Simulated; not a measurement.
Geometry relaxation of Cu₁₂F (part 1 of 3)

The run: geometry relaxation of Cu₁₂F (slab, 13 atoms in the cell). Method and program: DFT PBE, scalar-relativistic, plane waves, PAW, PAW set soft_1, no spin polarisation.

The structure derives from an entry of the Crystallography Open Database. The input holds or restrains some coordinates. Forces given for the steps count only the free coordinates. Figures and captions count atoms from 1; the log counts them from 0 in places.

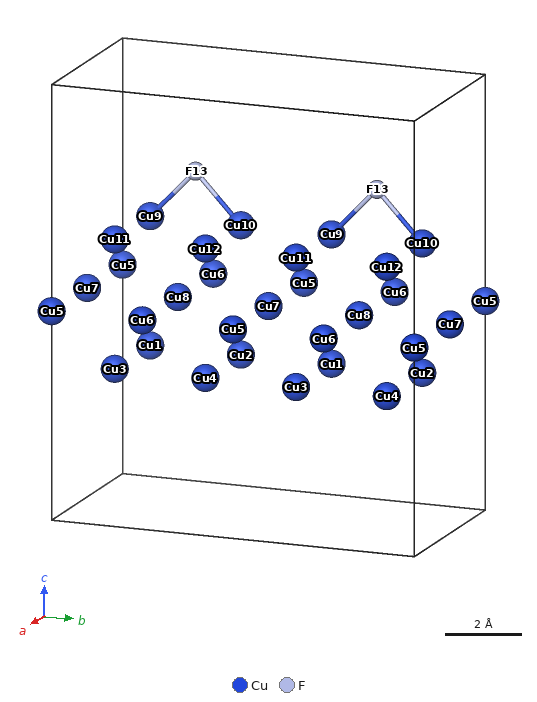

*The starting structure (ball-and-stick view of the 1 × 2 repeat of the cell, with the vacuum cut short, seen slightly off an axis; atoms are numbered from 1 in the order of the input). An atom can appear more than once, as a periodic image.*

### Input file
```yaml
crystal:
  lattice:
    - [5.1319544646, 0.0, 0.0]
    - [0.0, 5.1319544646, 0.0]
    - [0.0, 0.0, 19.0279312465]
  atoms:
    - { symbol: Cu, position: [0.25, 0.25, 0.2102172826] }
    - { symbol: Cu, position: [0.25, 0.75, 0.2102172826] }
    - { symbol: Cu, position: [0.75, 0.25, 0.2102172826] }
    - { symbol: Cu, position: [0.75, 0.75, 0.2102172826] }
    - { symbol: Cu, position: [0.0, 0.0, 0.3029241241] }
    - { symbol: Cu, position: [0.0, 0.5, 0.3029241241] }
    - { symbol: Cu, position: [0.5, 0.0, 0.3029241241] }
    - { symbol: Cu, position: [0.5, 0.5, 0.3029241241] }
    - { symbol: Cu, position: [0.25, 0.25, 0.3956253125] }
    - { symbol: Cu, position: [0.25, 0.75, 0.3956253125] }
    - { symbol: Cu, position: [0.75, 0.25, 0.3956253125] }
    - { symbol: Cu, position: [0.75, 0.75, 0.3956253125] }
    - { symbol: F, position: [0.25, 0.5, 0.4665678138] }
basis:
  ecutwfc: 420
kpoints:
  mp_grid: { grid: [5, 5, 1] }
hamiltonian:
  xc: pbe
  pseudopotentials: { kind: paw, paw: { folder: soft_1 } }
scf:
  occupations: { method: gaussian, width: 0.1 }
output:
  forces: true
  eigenvalues: true
  write_density: true
  write_potential: true
  elf: true
  volumetric_format: npy
relax:
  adjacent_minimum: "off"
  f_tol: 0.025
  max_steps: 16
  constraints:
    - { sites: [0, 1, 2, 3, 4, 5, 6, 7, 8, 9, 10, 11] }
    - { sites: [12], fix: xy }
efield:
  axis: 3
  dipole_correction: true
  ramp_width: 0.04
```

Hardware: 4 threads of Arm Neoverse V2, 24 GiB of memory available, shared host.

Run as:
```bash
dft run input.yaml --threads 4 --pin off --max-ram 12288MiB --backend cpu --events-out ev --progress --plain --runs-dir out
```

### Output
```
Engine: dft, aarch64-unknown-linux-gnu
Pseudopotentials: kind: paw
Pseudopotential: Cu, paw, valence charge 19, recommended cutoff 420 eV (normal), [file]
Pseudopotential: F, paw, valence charge 7, recommended cutoff 420 eV (normal), [file]
Functional definition: PBE
  parameter kappa = 0.804
  parameter beta = 0.06672455060314922
  exchange = pbe_x(kappa = kappa, mu = beta*pi^2/3)
  correlation = pbe_c(beta = beta)
Crystal: 13 atoms, lattice volume = 501.138 Å³
Basis set: ecut = 420 eV, 9751 PW (Γ), exchange–correlation on 72×72×256 points (8 copies of the dense FFT grid, shifted against one another)
Bands: 141, of which v1, the nominal top of the filled ones, is band 118 counted from 1 (117 counted from 0)
Symmetry: 4 space group operations
Space group: Pmm2 (ITA 25), of the structure as read, at distance tolerance 7.9e-5 Å
k-points: 9 of 25
Non-local potential: Cu, projectors of the file, l = 0: 3, l = 1: 2, l = 2: 3, l = 3: 1
Non-local potential: F, projectors of the file, l = 0: 2, l = 1: 2, l = 2: 1
PAW form: soft (Blöchl's): semilocal exchange-correlation on the pseudo side does not see the compensation charge
PAW one-centre angular grid: Cu, 590 points (default); XC on 64 Gauss nodes
PAW one-centre angular grid: F, 110 points (default); XC on 64 Gauss nodes
Initial density: superposition of atomic densities (neutral atoms: chi_scale 0, normalization atom)
Initial wavefunctions: pseudopotential atomic-orbital guess
Functional: x = pbe(κ = 0.804, μ = 0.2195149727645171), c = pbe(β = 0.06672455060314922)
SCF iter   1: F=—  HF=-80315.697136 eV  |F-HF|=—  |Δ(HF+E_count)|=         —  Δρ=1.31e-1  dr2=5.43e1  ethr=3.10e-3  p=0.000 e·Å  D=7.13e-5 V/Å  ΔV_dip=-0.00 eV  dr2_dipole=7.31e-2  V_vac-E_F(+/−)=4.43/4.43 eV  ⟨swp⟩=9.0  Hψ=5749  notcnv=0  defer=29
efield: sawtooth ramp at fractional position 0.8184 (placed from the atoms, in the widest stretch of the axis that holds none; the zero of the levels goes with the place), width 0.0400; the density the first Hamiltonian is built on has a dipole p = 0.000 e·Å; the dipole correction subtracts the counter field D = 7.13e-5 V/Å, which shifts the + side's vacuum level by -0.00 eV against the − side's; the planar-averaged density in the ramp window peaks in size at 5.0e-5 e/Å³
preconditioner: auto → LDOS  [insulator: Δε(μ)=0.103 eV  Ē_g=7.590 eV  σ=0.100 eV  W_gap=0.53  n_scr=110 (ndim 8)  ℏωp=19.6 eV  f_vac=0.639  D(μ)=5.06/eV (n_scr^D=20)  ε∞_Penn≈7.6  β→1.0]
SCF iter   2: F=—  HF=-80364.491759 eV  |F-HF|=—  |Δ(HF+E_count)|=    4.88e1  Δρ=2.52e-1  dr2=1.75e2  ethr=3.10e-3  p=-0.090 e·Å  D=-3.24e-2 V/Å  ΔV_dip=0.62 eV  dr2_dipole=3.38e-3  V_vac-E_F(+/−)=3.74/3.12 eV  ⟨swp⟩=4.0  Hψ=3970  notcnv=0  defer=146  recentre
SCF iter   3: F=—  HF=-80306.523643 eV  |F-HF|=—  |Δ(HF+E_count)|=    5.80e1  Δρ=4.06e-2  dr2=5.57e0  ethr=3.10e-3  p=-0.065 e·Å  D=-2.34e-2 V/Å  ΔV_dip=0.45 eV  dr2_dipole=1.88e-2  V_vac-E_F(+/−)=5.06/4.62 eV  ⟨swp⟩=4.0  Hψ=3431  notcnv=0  defer=149
SCF iter   4: F=—  HF=-80305.591648 eV  |F-HF|=—  |Δ(HF+E_count)|=   9.32e-1  Δρ=1.31e-2  dr2=5.23e-1  ethr=2.37e-3  p=-0.092 e·Å  D=-3.34e-2 V/Å  ΔV_dip=0.64 eV  dr2_dipole=1.49e-3  V_vac-E_F(+/−)=5.22/4.58 eV  ⟨swp⟩=2.0  Hψ=2079  notcnv=0  defer=152
SCF iter   5: F=—  HF=-80305.527535 eV  |F-HF|=—  |Δ(HF+E_count)|=   6.41e-2  Δρ=3.57e-3  dr2=4.78e-2  ethr=2.22e-4  p=-0.098 e·Å  D=-3.53e-2 V/Å  ΔV_dip=0.67 eV  dr2_dipole=3.19e-4  V_vac-E_F(+/−)=5.32/4.65 eV  ⟨swp⟩=2.1  Hψ=2102  notcnv=0  defer=152
SCF iter   6: F=—  HF=-80305.550699 eV  |F-HF|=—  |Δ(HF+E_count)|=   2.32e-2  Δρ=3.33e-3  dr2=3.54e-2  ethr=2.04e-5  p=-0.108 e·Å  D=-3.90e-2 V/Å  ΔV_dip=0.74 eV  dr2_dipole=2.38e-6  V_vac-E_F(+/−)=5.37/4.62 eV  ⟨swp⟩=2.1  Hψ=1931  notcnv=0  defer=152
SCF iter   7: F=—  HF=-80305.548975 eV  |F-HF|=—  |Δ(HF+E_count)|=   1.72e-3  Δρ=1.26e-3  dr2=5.53e-3  ethr=1.51e-5  p=-0.108 e·Å  D=-3.90e-2 V/Å  ΔV_dip=0.74 eV  dr2_dipole=5.68e-5  V_vac-E_F(+/−)=5.38/4.64 eV  ⟨swp⟩=2.0  Hψ=1898  notcnv=0  defer=152
SCF iter   8: F=—  HF=-80305.549770 eV  |F-HF|=—  |Δ(HF+E_count)|=   7.96e-4  Δρ=3.88e-4  dr2=6.12e-4  ethr=2.36e-6  p=-0.111 e·Å  D=-4.00e-2 V/Å  ΔV_dip=0.76 eV  dr2_dipole=1.99e-5  V_vac-E_F(+/−)=5.39/4.63 eV  ⟨swp⟩=2.0  Hψ=1738  notcnv=0  defer=152
SCF iter   9: F=—  HF=-80305.550296 eV  |F-HF|=—  |Δ(HF+E_count)|=   5.25e-4  Δρ=2.10e-4  dr2=1.95e-4  ethr=2.61e-7  p=-0.111 e·Å  D=-4.02e-2 V/Å  ΔV_dip=0.76 eV  dr2_dipole=9.06e-6  V_vac-E_F(+/−)=5.39/4.63 eV  ⟨swp⟩=2.0  Hψ=1742  notcnv=0  defer=152
SCF iter  10: F=—  HF=-80305.550471 eV  |F-HF|=—  |Δ(HF+E_count)|=   1.75e-4  Δρ=8.05e-5  dr2=3.01e-5  ethr=8.30e-8  p=-0.112 e·Å  D=-4.04e-2 V/Å  ΔV_dip=0.77 eV  dr2_dipole=1.89e-6  V_vac-E_F(+/−)=5.39/4.63 eV  ⟨swp⟩=2.0  Hψ=1721  notcnv=0  defer=152
SCF iter  11: F=-80305.550493 eV  HF=-80305.550492 eV  |F-HF|=7.94e-7  |Δ(HF+E_count)|=   2.14e-5  Δρ=4.37e-5  dr2=1.01e-5  ethr=6.65e-9  p=-0.112 e·Å  D=-4.04e-2 V/Å  ΔV_dip=0.77 eV  dr2_dipole=1.03e-6  V_vac-E_F(+/−)=5.39/4.63 eV  ⟨swp⟩=25.0  Hψ=14031  notcnv=0
WARN: efield: at this solve's end the planar-averaged density reaches 4.99e-5 e/Å³ inside the ramp window [0.7658, 0.9109] (bound 1e-5 e/Å³), and -4.80e-5 e/Å³ on another of its planes; by the running means of the window's planes the mean density over a ramp is at most 1.03e-5 e/Å³, which is held to the bound (the quickstart, § The vacuum guard, A window that rings); the window's nearer edge stands 5.69 Å from this solve's nearest atom along the axis. Its work functions, free energy, forces, stress, dipole, levels and responses can be off, and this figure does not tell by how much. A short vacuum, a low `basis.ecutwfc` or `basis.ecutrho_ratio` and negative occupations (`scf.occupations.method`) can put density there. See the manual's quickstart, § The vacuum guard
SCF 1 converged in 11 iterations: F = -80305.550493 eV  dr2 = 1.01e-5
  greatest PAW one-centre occupation: 1.000 electrons in one spin orbital (limit 2), on the Cu atom at site 11 (counted from 0), in its partial waves of l = 0
relax step   1: F+E_penalty+E_count = -80305.55049317 eV  Δ(F+E_penalty+E_count) = +0.000e0 eV  max|allowed force component| = 1.885e0 eV/Å  Δτ_max = 0.0000 Å  (11 SCF iters, dr2 threshold 1.56e-5 eV, accepted)
Initial density: handed on by an earlier stage of this run
Initial wavefunctions: those handed on with the density
iter 1 solved again at ethr=5.55e-6 eV; its pass at ethr=3.10e-3 eV (dr2=1.30e-2 eV) is discarded
SCF iter   1: F=—  HF=-80305.628579 eV  |F-HF|=—  |Δ(HF+E_count)|=         —  Δρ=1.67e-3  dr2=1.30e-2  ethr=5.55e-6  p=-0.112 e·Å  D=-4.04e-2 V/Å  ΔV_dip=0.77 eV  dr2_dipole=3.49e-3  V_vac-E_F(+/−)=5.41/4.64 eV  ⟨swp⟩=2.3  Hψ=3688  notcnv=0  defer=147
efield: sawtooth ramp at fractional position 0.8184 (handed on by an earlier solve), width 0.0400; the density the first Hamiltonian is built on has a dipole p = -0.112 e·Å; the dipole correction subtracts the counter field D = -4.04e-2 V/Å, which shifts the + side's vacuum level by +0.77 eV against the − side's; the planar-averaged density in the ramp window peaks in size at 5.0e-5 e/Å³
preconditioner: auto → LDOS  [metal: Δε(μ)=0.063 eV  Ē_g=8.216 eV  σ=0.100 eV  W_gap=0.34  n_scr=110 (ndim 8)  ℏωp=19.6 eV  f_vac=0.642  D(μ)=5.44/eV (n_scr^D=28)  β→1.0]
SCF iter   2: F=—  HF=-80305.626267 eV  |F-HF|=—  |Δ(HF+E_count)|=   2.31e-3  Δρ=9.81e-4  dr2=3.07e-3  ethr=5.55e-6  p=-0.135 e·Å  D=-4.88e-2 V/Å  ΔV_dip=0.93 eV  dr2_dipole=6.34e-7  V_vac-E_F(+/−)=5.56/4.63 eV  ⟨swp⟩=2.9  Hψ=1764  notcnv=0  defer=147
SCF iter   3: F=—  HF=-80305.626319 eV  |F-HF|=—  |Δ(HF+E_count)|=   5.23e-5  Δρ=1.08e-3  dr2=3.66e-3  ethr=1.31e-6  p=-0.129 e·Å  D=-4.67e-2 V/Å  ΔV_dip=0.89 eV  dr2_dipole=7.12e-5  V_vac-E_F(+/−)=5.51/4.63 eV  ⟨swp⟩=2.8  Hψ=2101  notcnv=0  defer=147
SCF iter   4: F=—  HF=-80305.625699 eV  |F-HF|=—  |Δ(HF+E_count)|=   6.20e-4  Δρ=1.98e-4  dr2=2.61e-4  ethr=1.31e-6  p=-0.130 e·Å  D=-4.71e-2 V/Å  ΔV_dip=0.90 eV  dr2_dipole=4.86e-5  V_vac-E_F(+/−)=5.52/4.62 eV  ⟨swp⟩=2.0  Hψ=1830  notcnv=0  defer=147
SCF iter   5: F=—  HF=-80305.625731 eV  |F-HF|=—  |Δ(HF+E_count)|=   3.19e-5  Δρ=1.28e-4  dr2=4.93e-5  ethr=4.26e-8  p=-0.132 e·Å  D=-4.76e-2 V/Å  ΔV_dip=0.90 eV  dr2_dipole=1.99e-6  V_vac-E_F(+/−)=5.53/4.62 eV  ⟨swp⟩=20.1  Hψ=13157  notcnv=0
SCF iter   6: F=-80305.625754 eV  HF=-80305.625737 eV  |F-HF|=1.68e-5  |Δ(HF+E_count)|=   6.38e-6  Δρ=3.73e-5  dr2=4.11e-6  ethr=2.10e-8  p=-0.132 e·Å  D=-4.77e-2 V/Å  ΔV_dip=0.91 eV  dr2_dipole=6.48e-8  V_vac-E_F(+/−)=5.53/4.62 eV  ⟨swp⟩=17.4  Hψ=12508  notcnv=0
WARN: efield: at this solve's end the planar-averaged density reaches 4.98e-5 e/Å³ inside the ramp window [0.7658, 0.9109] (bound 1e-5 e/Å³), and -4.78e-5 e/Å³ on another of its planes; by the running means of the window's planes the mean density over a ramp is at most 1.03e-5 e/Å³, which is held to the bound (the quickstart, § The vacuum guard, A window that rings); the window's nearer edge stands 5.65 Å from this solve's nearest atom along the axis. Its work functions, free energy, forces, stress, dipole, levels and responses can be off, and this figure does not tell by how much. A short vacuum, a low `basis.ecutwfc` or `basis.ecutrho_ratio` and negative occupations (`scf.occupations.method`) can put density there. See the manual's quickstart, § The vacuum guard
SCF 2 converged in 6 iterations: F = -80305.625754 eV  dr2 = 4.11e-6
  greatest PAW one-centre occupation: 1.000 electrons in one spin orbital (limit 2), on the Cu atom at site 10 (counted from 0), in its partial waves of l = 0
relax step   2: F+E_penalty+E_count = -80305.62575398 eV  Δ(F+E_penalty+E_count) = -7.526e-2 eV  max|allowed force component| = 1.228e0 eV/Å  Δτ_max = 0.0486 Å  (6 SCF iters, dr2 threshold 1.00e-4 eV, accepted)
SCF iter   1: F=—  HF=-80305.701785 eV  |F-HF|=—  |Δ(HF+E_count)|=         —  Δρ=3.12e-3  dr2=4.88e-2  ethr=2.17e-4  p=-0.132 e·Å  D=-4.77e-2 V/Å  ΔV_dip=0.91 eV  dr2_dipole=1.37e-2  V_vac-E_F(+/−)=5.56/4.65 eV  ⟨swp⟩=3.8  Hψ=2571  notcnv=0  defer=145
efield: sawtooth ramp at fractional position 0.8184 (handed on by an earlier solve), width 0.0400; the density the first Hamiltonian is built on has a dipole p = -0.132 e·Å; the dipole correction subtracts the counter field D = -4.77e-2 V/Å, which shifts the + side's vacuum level by +0.91 eV against the − side's; the planar-averaged density in the ramp window peaks in size at 4.9e-5 e/Å³
preconditioner: auto → LDOS  [metal: Δε(μ)=0.088 eV  Ē_g=8.198 eV  σ=0.100 eV  W_gap=0.46  n_scr=110 (ndim 8)  ℏωp=19.6 eV  f_vac=0.641  D(μ)=5.08/eV (n_scr^D=20)  β→1.0]
SCF iter   2: F=—  HF=-80305.692019 eV  |F-HF|=—  |Δ(HF+E_count)|=   9.77e-3  Δρ=1.71e-3  dr2=9.57e-3  ethr=2.08e-5  p=-0.180 e·Å  D=-6.50e-2 V/Å  ΔV_dip=1.24 eV  dr2_dipole=7.88e-8  V_vac-E_F(+/−)=5.87/4.63 eV  ⟨swp⟩=2.8  Hψ=2103  notcnv=0  defer=146
SCF iter   3: F=—  HF=-80305.691639 eV  |F-HF|=—  |Δ(HF+E_count)|=   3.80e-4  Δρ=1.89e-3  dr2=1.13e-2  ethr=4.07e-6  p=-0.169 e·Å  D=-6.11e-2 V/Å  ΔV_dip=1.16 eV  dr2_dipole=1.78e-4  V_vac-E_F(+/−)=5.79/4.62 eV  ⟨swp⟩=2.8  Hψ=2108  notcnv=0  defer=146
SCF iter   4: F=—  HF=-80305.689752 eV  |F-HF|=—  |Δ(HF+E_count)|=   1.89e-3  Δρ=3.03e-4  dr2=6.39e-4  ethr=4.07e-6  p=-0.172 e·Å  D=-6.19e-2 V/Å  ΔV_dip=1.18 eV  dr2_dipole=1.16e-4  V_vac-E_F(+/−)=5.80/4.62 eV  ⟨swp⟩=2.0  Hψ=1799  notcnv=0  defer=146
SCF iter   5: F=—  HF=-80305.689729 eV  |F-HF|=—  |Δ(HF+E_count)|=   2.33e-5  Δρ=2.27e-4  dr2=1.50e-4  ethr=2.72e-7  p=-0.174 e·Å  D=-6.27e-2 V/Å  ΔV_dip=1.19 eV  dr2_dipole=2.08e-6  V_vac-E_F(+/−)=5.81/4.62 eV  ⟨swp⟩=2.0  Hψ=1736  notcnv=0  defer=146
SCF iter   6: F=-80305.689730 eV  HF=-80305.689718 eV  |F-HF|=1.22e-5  |Δ(HF+E_count)|=   1.08e-5  Δρ=5.71e-5  dr2=1.08e-5  ethr=4.01e-8  p=-0.174 e·Å  D=-6.30e-2 V/Å  ΔV_dip=1.20 eV  dr2_dipole=1.67e-7  V_vac-E_F(+/−)=5.82/4.62 eV  ⟨swp⟩=20.9  Hψ=12607  notcnv=0
WARN: efield: at this solve's end the planar-averaged density reaches 5.01e-5 e/Å³ inside the ramp window [0.7658, 0.9109] (bound 1e-5 e/Å³), and -4.82e-5 e/Å³ on another of its planes; by the running means of the window's planes the mean density over a ramp is at most 1.04e-5 e/Å³, which is held to the bound (the quickstart, § The vacuum guard, A window that rings); the window's nearer edge stands 5.55 Å from this solve's nearest atom along the axis. Its work functions, free energy, forces, stress, dipole, levels and responses can be off, and this figure does not tell by how much. A short vacuum, a low `basis.ecutwfc` or `basis.ecutrho_ratio` and negative occupations (`scf.occupations.method`) can put density there. See the manual's quickstart, § The vacuum guard
SCF 3 converged in 6 iterations: F = -80305.689730 eV  dr2 = 1.08e-5
relax step   3: F+E_penalty+E_count = -80305.68972986 eV  Δ(F+E_penalty+E_count) = -6.398e-2 eV  max|allowed force component| = 1.537e-1 eV/Å  Δτ_max = 0.0961 Å  (6 SCF iters, dr2 threshold 9.42e-5 eV, accepted)
```

Timing: the PBE relaxation behind this (13 atoms in its input) took 2 min of wall time on 4 threads of Arm Neoverse V2. The machine was shared, so the time is rough. The program was a development build.
